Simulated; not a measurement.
**The cluster AgBr2−: a spread of methods and bases**

Aim: run the cluster AgBr2− under a spread of inputs, and see what each costs and gives.

Computed with an electronic-structure code, Gaussian basis. Level: the settings change from run to run.

3 further runs of the same task are left out: 3 set aside as unsound or not needed.

## 1. The relaxed structure

The geometry comes from an earlier relaxation with PBE-D4 in a triple-zeta def2 set; it is a stationary point. Ag takes a core potential in def2 sets; no spin-orbit term is included.

3 atoms, charge -1, spin multiplicity 1.

Atoms are counted from 1 here; the program's logs count them from 0.

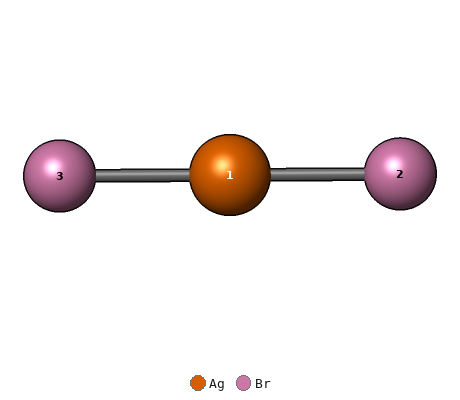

The geometry (silver orange, bromine pink); atoms are numbered from 1 in the order of the file.

## 2. PBEsol/ANO-RCC-VTZP

Options: multiplicity 3, coordinates scaled by 0.96, relativity set to scalar, the search for lower states set to off.

in.yaml

```yaml
crystal:
  periodic: [false, false, false]
  atoms:
    - {symbol: Ag, position_ang: [0.000267, -0.000118, -0.000099]}
    - {symbol: Br, position_ang: [-0.323254, 1.262578, -1.981209]}
    - {symbol: Br, position_ang: [0.322987, -1.262460, 1.981308]}
basis:
  gaussian: {orbitals: ANO-RCC-VTZP}
total_charge: -1
magnetization: {spin_polarized: true, initial_magnetization: 2}
hamiltonian: {xc: {name: PBEsol}, pseudopotentials: {relativity: scalar}}
scf: {lower_state_search: off}
output: {forces: true}
```

Command:

```console
$ dft run in.yaml --threads 4 --pin off --events-out ev --progress --plain --max-ram 3916MiB
```

The log of the run:

```text
Functional definition: PBEsol
  name "PBEsol"
  cite "Perdew et al., Phys. Rev. Lett. 100, 136406 (2008) doi:10.1103/PhysRevLett.100.136406"
  cite "Perdew, Burke & Ernzerhof, Phys. Rev. Lett. 77, 3865 (1996) doi:10.1103/PhysRevLett.77.3865"
  parent pbesol
  exchange = pbesol_x
  correlation = pbesol_c
these checks for a lower state are left out or cut short: stability, starts, cluster_reference, orbital_swaps, neighbouring_geometries, increment
1434 factors; their error is unknown
mean field evaluation 1: about -286277.7831 eV, gradient 4.9e1 eV
mean field evaluation 2: about -286248.5897 eV, gradient 1.2e2 eV
mean field evaluation 4: about -286285.1816 eV, gradient 5.1e0 eV
mean field evaluation 8: about -286285.2838 eV, gradient 2.4e0 eV
mean field evaluation 16: about -286285.3080 eV, gradient 2.2e-2 eV
mean field -286285.25476778 eV, -10520.7890616006 hartree, gradient 2.5e-6 eV, S^2 2.000985; 0 other end points of the search recorded, 0 dependent functions left out
the calculation of the forces begins
reference -286285.25481293 eV, -10520.7890632600 hartree; 60, 58 occupied and 94, 96 virtual orbitals, 1434 factors
Total energy: -286285.25481293 eV, -10520.7890632600 hartree
Relativity: scalar
Atom 0 at     0.000267    -0.000118    -0.000099 Å, force     0.000552    -0.000089    -0.000721 eV/Å
Atom 1 at    -0.323254     1.262578    -1.981209 Å, force    -0.186636     0.728202    -1.142330 eV/Å
Atom 2 at     0.322987    -1.262460     1.981308 Å, force     0.186083    -0.728113     1.143051 eV/Å
Dipole moment:    -0.000217     0.000076     0.000108 e Å
Checks for a lower state left out: stability, starts, cluster_reference, orbital_swaps, neighbouring_geometries, increment
```

It took 6.5 s on 4 threads of Arm Neoverse V1, shared host.

Largest force 1.368 eV/Å, ⟨S²⟩ 2.001.

## 3. PBE/def2-TZVPD

This run has charge 0, multiplicity 2, D4 dispersion.

in.yaml

```yaml
crystal:
  periodic: [false, false, false]
  atoms:
    - {symbol: Ag, position_ang: [0.000278, -0.000123, -0.000104]}
    - {symbol: Br, position_ang: [-0.336722, 1.315186, -2.063759]}
    - {symbol: Br, position_ang: [0.336445, -1.315063, 2.063863]}
basis:
  gaussian: {orbitals: def2-TZVPD}
magnetization: {spin_polarized: true, initial_magnetization: 1}
hamiltonian: {xc: {name: PBE}, dispersion: d4}
scf: {omitted_lower_state_checks: [starts]}
```

Same command.

The log of the run:

```text
Functional definition: PBE
  name "PBE"
  cite "Perdew, Burke & Ernzerhof, Phys. Rev. Lett. 77, 3865 (1996) doi:10.1103/PhysRevLett.77.3865"
  parent pbe
  parameter kappa = 0.804
  parameter beta = 0.06672455060314922
  exchange = pbe_x(kappa = kappa, mu = beta*pi^2/3)
  correlation = pbe_c(beta = beta)
these checks for a lower state are left out or cut short: starts
1193 factors; their error is unknown
mean field evaluation 1: about -144072.5090 eV, gradient 1.7e1 eV
mean field evaluation 2: about -144062.7179 eV, gradient 5.6e1 eV
mean field evaluation 4: about -144073.3208 eV, gradient 4.3e0 eV
mean field evaluation 8: about -144073.3803 eV, gradient 2.0e0 eV
mean field evaluation 16: about -144073.4013 eV, gradient 5.9e-2 eV
mean field -144073.40130190 eV, -5294.5998413860 hartree, gradient 2.9e-6 eV, S^2 0.751659; 0 other end points of the search recorded, 0 dependent functions left out
reference -144073.40136201 eV, -5294.5998435951 hartree; 45, 44 occupied and 109, 110 virtual orbitals, 1193 factors
Total energy: -144073.48960152 eV, -5294.6030863371 hartree
Checks for a lower state left out: starts
```

Run time: 14 s. Hardware: 4 threads of Arm Neoverse V1, shared host.

⟨S²⟩ 0.752.

## 4. B97M-V/def2-mTZVPP

This run has atoms shaken by 0.08 Å.

in.yaml

```yaml
crystal:
  periodic: [false, false, false]
  atoms:
    - {symbol: Ag, position_ang: [0.051172, -0.002519, -0.019923]}
    - {symbol: Br, position_ang: [-0.454618, 1.220624, -2.099961]}
    - {symbol: Br, position_ang: [0.278493, -1.327786, 2.033942]}
basis:
  gaussian: {orbitals: def2-mTZVPP}
total_charge: -1
hamiltonian: {xc: {name: B97M-V}}
scf: {omitted_lower_state_checks: [starts]}
output: {forces: true}
```

Launched as before.

The log of the run, shortened:

```text
Functional definition: B97M-V
  name "B97M-V"
  cite "Mardirossian & Head-Gordon, J. Chem. Phys. 142, 074111 (2015) doi:10.1063/1.4907719"
  cite "Becke, J. Chem. Phys. 107, 8554 (1997) doi:10.1063/1.475007"
  cite "Vydrov & Van Voorhis, J. Chem. Phys. 133, 244103 (2010) doi:10.1063/1.3521275"
  # Of w^i u^j: cxij and so on, Table III.
[...]
  gx(w, u) = cx00 + cx01*u + cx02*u^2 + (cx10 + cx11*u)*w
  gss(w, u) = css00 + css02*u^2 + css10*w + (css32*w^3 + css42*w^4)*u^2
  gos(w, u) = cos00 + cos01*u + cos03*u^3 + cos10*w + cos32*w^3*u^2
[...]
      + integral(e_c_pw_mod_opposite_spin*gos(b97_w_opposite, b97_u_opposite)) + vv10(b, c)
[...]
1085 factors; their error is unknown
[...]
mean field -144072.81995391 eV, -5294.5784772415 hartree, gradient 5.5e-6 eV, S^2 0.000000; 0 other end points of the search recorded, 0 dependent functions left out
[...]
reference -144072.82000731 eV, -5294.5784792036 hartree; 45, 45 occupied and 60, 60 virtual orbitals, 1085 factors
Total energy: -144072.82000731 eV, -5294.5784792036 hartree
Atom 0 at     0.051172    -0.002519    -0.019923 Å, force    -0.110498     0.006324    -0.077981 eV/Å
Atom 1 at    -0.454618     1.220624    -2.099961 Å, force     0.011455     0.157971    -0.220796 eV/Å
Atom 2 at     0.278493    -1.327786     2.033942 Å, force     0.099043    -0.164294     0.298777 eV/Å
Dipole moment:     0.061647     0.019402     0.010420 e Å
Checks for a lower state left out: starts
```

It took 4.7 s on 4 threads of Arm Neoverse V1, shared host.

Largest force 0.355 eV/Å.

## 5. The runs in one table

```csv
level,charge,multiplicity,geometry,functions,energy (eV),time
PBEsol/ANO-RCC-VTZP,-1,3,scaled,154,-286285.255,6.5 s
PBE/def2-TZVPD,0,2,relaxed,154,-144073.490,14 s
B97M-V/def2-mTZVPP,-1,1,shaken,105,-144072.820,4.7 s
```

## 6. Summary of results

| quantity | value |
| --- | --- |
| runs | 3 |
| quickest | B97M-V/def2-mTZVPP, 4.7 s |
| slowest | PBE/def2-TZVPD, 14 s |

What this shows: The runs differ in state or geometry as well as level, so their energies can't be set against each other. PBE/def2-TZVPD took 3 times as long as B97M-V/def2-mTZVPP. The jobs differ in tasks and options as well as level.
